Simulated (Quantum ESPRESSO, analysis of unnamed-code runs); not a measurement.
# Exciting V_O (site 2) (+1) in TaAlO4 (C2/m) with typed occupations (Quantum ESPRESSO), part 2 of 2

Aim: an excitation within one spin channel of V_O (site 2) in TaAlO4 (C2/m) at charge +1. Model: a cell of 48 host atoms with 1 O taken out.

Quantum ESPRESSO 7.5; Quantum ESPRESSO plane-wave DFT, LDA-PW92, JTH 2.0 LDA potentials; Delta-SCF excited state of a defect supercell.

So far: The starting structure; Relaxation of the ground state.

**3. Relaxation with one electron moved**

Level of this step: Quantum ESPRESSO plane-wave DFT, LDA-PW92, JTH 2.0 LDA potentials; Delta-SCF by typed occupations, relaxation of all atoms (Quantum ESPRESSO).

With occupations typed band by band, the forces are those of the excited state. The program orders bands by energy in each iteration, so the occupations follow the order, not the orbital.

One spin-up electron is taken from band 157 and put into band 158; the levels lie 1.98 eV apart.

pw.in reads:

```
&CONTROL
  calculation = 'relax'
  prefix = 'pwscf'
  outdir = './tmp'
  pseudo_dir = './pseudo'
  tprnfor = .true.
  disk_io = 'low'
  nstep = 90
  forc_conv_thr = 0.00047
  etot_conv_thr = 0.0001
/
&SYSTEM
  ibrav = 0
  A = 7.40148188
  nat = 47
  ntyp = 3
  ecutwfc = 36
  ecutrho = 216
  nbnd = 165
  occupations = 'from_input'
  nspin = 2
  starting_magnetization(1) = 0.0385
  starting_magnetization(2) = 0.1667
  starting_magnetization(3) = 0.0833
  tot_charge = 1
  nosym = .true.
/
&ELECTRONS
  conv_thr = 5d-08
  electron_maxstep = 140
  mixing_beta = 0.25
  startingpot = 'file'
  startingwfc = 'file'
/
&IONS
  ion_dynamics = 'bfgs'
/
ATOMIC_SPECIES
Ta   180.9479 Ta.LDA_PW-JTH.UPF
Al    26.9815 Al.LDA_PW-JTH.UPF
O     15.9990 O.LDA_PW-JTH.UPF
CELL_PARAMETERS alat
  -0.2629329960    0.5053323723    0.8218913757
   1.3603749372    0.0000000000    0.8219872306
   1.6233079331    0.5053323723    0.0000958549
ATOMIC_POSITIONS alat
Ta     0.9271780368    0.2527727542    0.1903710855
Ta     1.7337260305    0.5076486330    0.1875341323
Ta     1.4708093535    0.5033891950    1.0094408238
[... 9 atom lines left out ...]
Al     1.8132379240    0.2528349189    0.9694645170
[... 18 atom lines left out ...]
O      0.4453051757    0.2528542404    0.3876119148
[... 12 atom lines left out ...]
O      1.7394854679    0.4950444348    0.9428010505
O      0.1161529598    0.5159701189    0.9427584999
O      0.9416861039    0.7581312648    0.9387257309
K_POINTS gamma
OCCUPATIONS
1 1 1 1 1 1 1 1 1 1
1 1 1 1 1 1 1 1 1 1
1 1 1 1 1 1 1 1 1 1
1 1 1 1 1 1 1 1 1 1
1 1 1 1 1 1 1 1 1 1
1 1 1 1 1 1 1 1 1 1
1 1 1 1 1 1 1 1 1 1
1 1 1 1 1 1 1 1 1 1
1 1 1 1 1 1 1 1 1 1
1 1 1 1 1 1 1 1 1 1
1 1 1 1 1 1 1 1 1 1
1 1 1 1 1 1 1 1 1 1
1 1 1 1 1 1 1 1 1 1
1 1 1 1 1 1 1 1 1 1
1 1 1 1 1 1 1 1 1 1
1 1 1 1 1 1 0 1 0 0
0 0 0 0 0

1 1 1 1 1 1 1 1 1 1
1 1 1 1 1 1 1 1 1 1
1 1 1 1 1 1 1 1 1 1
1 1 1 1 1 1 1 1 1 1
1 1 1 1 1 1 1 1 1 1
1 1 1 1 1 1 1 1 1 1
1 1 1 1 1 1 1 1 1 1
1 1 1 1 1 1 1 1 1 1
1 1 1 1 1 1 1 1 1 1
1 1 1 1 1 1 1 1 1 1
1 1 1 1 1 1 1 1 1 1
1 1 1 1 1 1 1 1 1 1
1 1 1 1 1 1 1 1 1 1
1 1 1 1 1 1 1 1 1 1
1 1 1 1 1 1 1 1 1 1
1 1 1 1 1 1 0 0 0 0
0 0 0 0 0
```

Started as:

```console
$ OMP_NUM_THREADS=1 mpirun -n 4 pw.x -in pw.in > pw.out
```

The log of the run:

```text
[shortened: banners, details of potentials and solvers, and blank lines are left out]
[banner, memory and clock lines left out]
     file Ta.LDA_PW-JTH.UPF: wavefunction(s)  5S 6S 5P 6P 5D 0D renormalized
     file Al.LDA_PW-JTH.UPF: wavefunction(s)  3S 0S 3P 0P renormalized
     file O.LDA_PW-JTH.UPF: wavefunction(s)  0S 2P 0P renormalized
     gamma-point specific algorithms are used
     one sub-group per band group will be used
     bravais-lattice index     =            0
     lattice parameter (alat)  =      13.9868  a.u.
     unit-cell volume          =    3689.6341 (a.u.)^3
     number of atoms/cell      =           47
     number of atomic types    =            3
     number of electrons       =       313.00
     number of Kohn-Sham states=          165
     kinetic-energy cutoff     =      36.0000  Ry
     charge density cutoff     =     216.0000  Ry
     scf convergence threshold =      5.0E-08
     mixing beta               =       0.2500
     number of iterations used =            8  plain     mixing
     energy convergence thresh.=      1.0E-04
     force convergence thresh. =      4.7E-04
     Exchange-correlation= SLA PW NOGX NOGC
                           (   1   4   0   0   0   0   0)
     nstep                     =           90
     crystal axes: (cart. coord. in units of alat)
               a(1) = (  -0.262933   0.505332   0.821891 )
               a(2) = (   1.360375   0.000000   0.821987 )
               a(3) = (   1.623308   0.505332   0.000096 )
     PseudoPot. # 1 for Ta read from file:
     Ta.LDA_PW-JTH.UPF
     Pseudo is Projector augmented-wave + core cor, Zval = 13.0
     Shape of augmentation charge: SINC**2
     PseudoPot. # 2 for Al read from file:
     Al.LDA_PW-JTH.UPF
     Pseudo is Projector augmented-wave + core cor, Zval =  3.0
     Shape of augmentation charge: SINC**2
     PseudoPot. # 3 for O  read from file:
     O.LDA_PW-JTH.UPF
     Pseudo is Projector augmented-wave + core cor, Zval =  6.0
     Shape of augmentation charge: SINC**2
     atomic species   valence    mass     pseudopotential
     Ta               13.00   180.94790     Ta( 1.00)
     Al                3.00    26.98150     Al( 1.00)
     O                 6.00    15.99900     O ( 1.00)
     Starting magnetic structure
     atomic species   magnetization
     Ta              0.038
     Al              0.167
     O               0.083
     No symmetry found
     site n.     atom                  positions (alat units)
         1        Ta     tau(   1) = (   0.9271780   0.2527728   0.1903711  )
[...]
number of k points=     1
                       cart. coord. in units 2pi/alat
        k(    1) = (   0.0000000   0.0000000   0.0000000), wk =   1.0000000
[...]
iteration #  1     ecut=    36.00 Ry     beta= 0.25
     total energy              =   -7240.01268532 Ry
     estimated scf accuracy    <       0.07948677 Ry
     total magnetization       =     1.00 Bohr mag/cell
[...]
iteration #  7     ecut=    36.00 Ry     beta= 0.25
[...]
k = 0.0000 0.0000 0.0000 (  6746 PWs)   bands (ev):
   -60.4071 -60.3408 -60.1818 -60.1662 -60.1658 -60.1638 -59.9923 -59.9900
[...]
k = 0.0000 0.0000 0.0000 (  6746 PWs)   bands (ev):
   -60.4047 -60.3397 -60.1786 -60.1639 -60.1624 -60.1619 -59.8256 -59.8234
[...]
highest occupied, lowest unoccupied level (ev):     6.5632    9.1569
!    total energy              =   -7240.05442305 Ry
[...]
estimated scf accuracy    <          3.6E-10 Ry
[...]
total magnetization       =     1.00 Bohr mag/cell
     absolute magnetization    =     1.11 Bohr mag/cell
     convergence has been achieved in   7 iterations
     Forces acting on atoms (cartesian axes, Ry/au):
     atom    1 type  1   force =     0.00037086    0.00000072   -0.00010534
[...]
Total force =     0.001792     Total SCF correction =     0.000078
[...]
number of scf cycles    =  18
     number of bfgs steps    =  17
     energy             old  =   -7240.0544171698 Ry
     energy             new  =   -7240.0544230484 Ry
     CASE: energy            _new < energy            _old
     new trust radius        =       0.0014074815 bohr
[...]
ATOMIC_POSITIONS (alat)
Ta               0.9311656660        0.2527905762        0.1897265769
[...]
Self-consistent Calculation
     iteration #  1     ecut=    36.00 Ry     beta= 0.25
     total energy              =   -7240.05442754 Ry
     estimated scf accuracy    <       0.00000332 Ry
     total magnetization       =     1.00 Bohr mag/cell
[...]
iteration #  7     ecut=    36.00 Ry     beta= 0.25
[...]
k = 0.0000 0.0000 0.0000 (  6746 PWs)   bands (ev):
   -60.4065 -60.3406 -60.1822 -60.1662 -60.1658 -60.1638 -59.9916 -59.9894
[...]
k = 0.0000 0.0000 0.0000 (  6746 PWs)   bands (ev):
   -60.4041 -60.3395 -60.1790 -60.1639 -60.1624 -60.1619 -59.8250 -59.8227
[...]
highest occupied, lowest unoccupied level (ev):     6.5620    9.1575
!    total energy              =   -7240.05442717 Ry
[...]
estimated scf accuracy    <          2.5E-10 Ry
[...]
total magnetization       =     1.00 Bohr mag/cell
     absolute magnetization    =     1.11 Bohr mag/cell
     convergence has been achieved in   7 iterations
     Forces acting on atoms (cartesian axes, Ry/au):
     atom    1 type  1   force =     0.00004214   -0.00000085   -0.00004160
[...]
Total force =     0.001482     Total SCF correction =     0.000072
[...]
bfgs converged in  19 scf cycles and  18 bfgs steps
[...]
End of BFGS Geometry Optimization
     Final energy             =   -7240.0544271728 Ry
[...]
ATOMIC_POSITIONS (alat)
Ta               0.9311656660        0.2527905762        0.1897265769
```

Step by step:

```csv
step,energy less that of the first step (eV)
0,0.0000
1,-0.4229
2,-0.4615
3,-0.4806
4,-0.4951
5,-0.4993
6,-0.5032
7,-0.5059
8,-0.5085
9,-0.5100
10,-0.5111
11,-0.5119
12,-0.5124
13,-0.5128
14,-0.5131
15,-0.5133
16,-0.5134
17,-0.5135
18,-0.5135
```

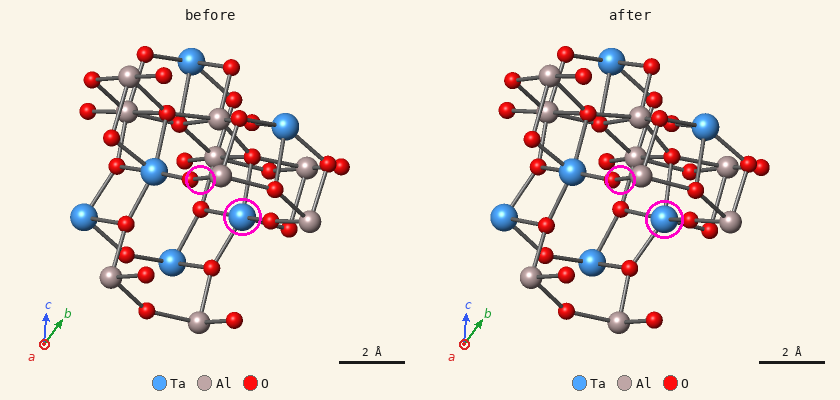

Before and after: the atoms that start within 5 Å of the centre. Ta2, which moves most, is ringed if it is among them. A ring with no atom in it marks the empty centre.

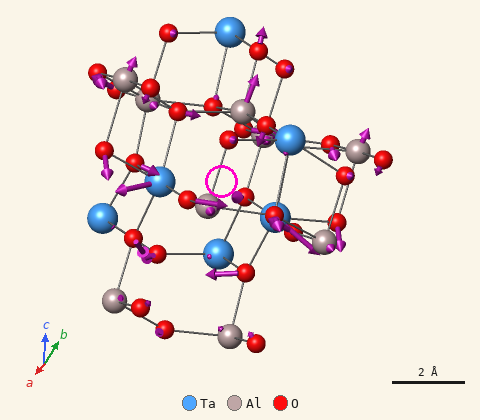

Displacements in the relaxation near the centre, exaggerated; the longest in the cell stands for 0.09 Å. A ring marks the centre wherever it is empty.

The atoms that moved most (Å):

| atom | dx | dy | dz | length |
| --- | --- | --- | --- | --- |
| Ta2 | -0.033 | -0.080 | 0.028 | 0.091 |
| Ta3 | -0.034 | 0.079 | 0.028 | 0.091 |
| O29 | -0.024 | 0.049 | -0.037 | 0.066 |
| O30 | -0.025 | -0.049 | -0.036 | 0.066 |
| O37 | 0.011 | 0.060 | 0.023 | 0.065 |
| O38 | 0.011 | -0.060 | 0.023 | 0.065 |
| O19 | -0.040 | 0.000 | 0.050 | 0.064 |
| Al13 | 0.060 | 0.000 | 0.006 | 0.060 |

From the first step to the last the energy fell by 0.514 eV, and the largest move was 0.09 Å (Ta2 and 1 other atom alike).

**4. Single points along the line**

The straight line between the two minima reduces the change of structure to one coordinate; points past both ends test how harmonic the wells are.

R(λ) = R₀ + λ (R₁ − R₀), centre of mass held: λ = 0 is the minimum of the ground state, λ = 1 that of the excited state. One of the runs, excited state at λ = 0:

Changes to pw.in since step 3:

```diff
@@ -1,3 +1,3 @@
 &CONTROL
-  calculation = 'relax'
+  calculation = 'scf'
   prefix = 'pwscf'
@@ -7,5 +7,2 @@
   disk_io = 'low'
-  nstep = 90
-  forc_conv_thr = 0.00047
-  etot_conv_thr = 0.0001
 /
@@ -33,5 +30,2 @@
   startingwfc = 'file'
-/
-&IONS
-  ion_dynamics = 'bfgs'
 /
```

The log of the run:

```text
[shortened: banners, details of potentials and solvers, and blank lines are left out]
[banner, memory and clock lines left out]
     file Ta.LDA_PW-JTH.UPF: wavefunction(s)  5S 6S 5P 6P 5D 0D renormalized
     file Al.LDA_PW-JTH.UPF: wavefunction(s)  3S 0S 3P 0P renormalized
     file O.LDA_PW-JTH.UPF: wavefunction(s)  0S 2P 0P renormalized
     gamma-point specific algorithms are used
     one sub-group per band group will be used
     bravais-lattice index     =            0
     lattice parameter (alat)  =      13.9868  a.u.
     unit-cell volume          =    3689.6341 (a.u.)^3
     number of atoms/cell      =           47
     number of atomic types    =            3
     number of electrons       =       313.00
     number of Kohn-Sham states=          165
     kinetic-energy cutoff     =      36.0000  Ry
     charge density cutoff     =     216.0000  Ry
     scf convergence threshold =      5.0E-08
     mixing beta               =       0.2500
[...]
estimated scf accuracy    <      12.05744252 Ry
     total magnetization       =     1.00 Bohr mag/cell
[...]
iteration # 19     ecut=    36.00 Ry     beta= 0.25
[...]
k = 0.0000 0.0000 0.0000 (  6746 PWs)   bands (ev):
   -60.4572 -60.3361 -60.1549 -60.1529 -60.1423 -60.1382 -60.0064 -60.0047
[...]
k = 0.0000 0.0000 0.0000 (  6746 PWs)   bands (ev):
   -60.4529 -60.3332 -60.1513 -60.1493 -60.1372 -60.1334 -59.8447 -59.8431
[...]
highest occupied, lowest unoccupied level (ev):     6.5780    8.2775
!    total energy              =   -7240.01668259 Ry
[...]
estimated scf accuracy    <       0.00000001 Ry
[...]
total magnetization       =     1.00 Bohr mag/cell
     absolute magnetization    =     1.12 Bohr mag/cell
     convergence has been achieved in  19 iterations
     Forces acting on atoms (cartesian axes, Ry/au):
     atom    1 type  1   force =     0.00736251    0.00006607    0.00168521
[...]
Total force =     0.232678     Total SCF correction =     0.000274
```

Energies over each state's relaxed minimum (eV):

```
   λ  Q (amu½ Å)  excited state  ground state
-0.4      -0.793         0.9727        0.0691
   0       0.000         0.5135        0.0000
 0.5       0.992         0.1339        0.1145
   1       1.983         0.0000        0.4740
 1.4       2.777         0.0927        0.9553
```

**5. Configuration-coordinate diagram**

Each curve is fitted by a parabola E = ½ Ω² Q² through its minimum; S = relaxation energy / ħΩ.

ΔQ = 1.983 amu½ Å, ΔR = 0.251 Å, modal mass 62.6 amu.

```csv
state,ħΩ (meV),relaxation energy (eV),S,largest miss (meV)
excited state,32.6,0.514,15.74,12.8
ground state,32.1,0.474,14.78,10.0
```

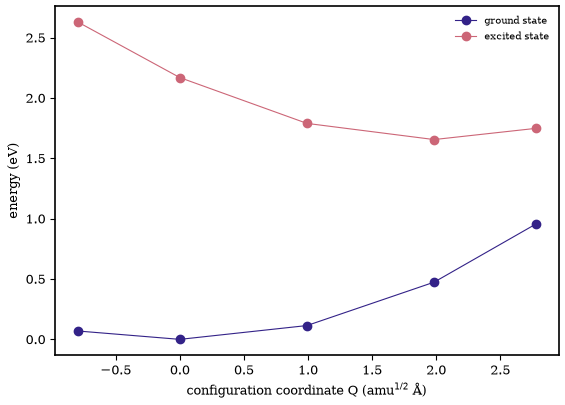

The computed points of both states, on one scale.

**6. What came out**

| Item | Value |
| --- | --- |
| relaxed excitation energy (LDA-PW92) | 1.66 eV |
| vertical energy up | 2.17 eV |
| vertical energy down | 1.18 eV |
| ΔQ | 1.98 amu½ Å |
| Huang–Rhys factor on the line (ground state) | 14.8 |

In words: The relaxed excitation costs 1.66 eV, with vertical energies of 2.17 eV up and 1.18 eV down. From the minimum of the ground state to that of the excited state the largest moves are 0.06 to 0.09 Å, by 2 Ta and 4 O atoms, 1.9 to 2.9 Å from the defect's centre. The vertical energy up is 0.19 eV above the difference of the two Kohn–Sham levels. Both levels gather near the centre or stand apart from the bands in the table of levels, so this is read as a transition between defect levels. No dipole was computed. Limits: one start from small random displacements, which can miss a deeper distorted minimum; one cell of 47 atoms at the zone centre, images 7.4 Å apart; that one point can miss the host's band edges, so a level near an edge may be bound by the sampling alone; LDA-PW92 makes the gap too small and tends to spread out bound carriers; no spin–orbit coupling, which matters for the heavy atoms here.

[Logs are printed without paths, hosts, clocks, repeated set-up lines and the standing remarks that a program may print on its own settings, such as how far it seeks lower states.]

[Hosts, paths, dates, database ids (printed as entryN), source tags and the programs' standing remarks are cut or masked in the printed files.]
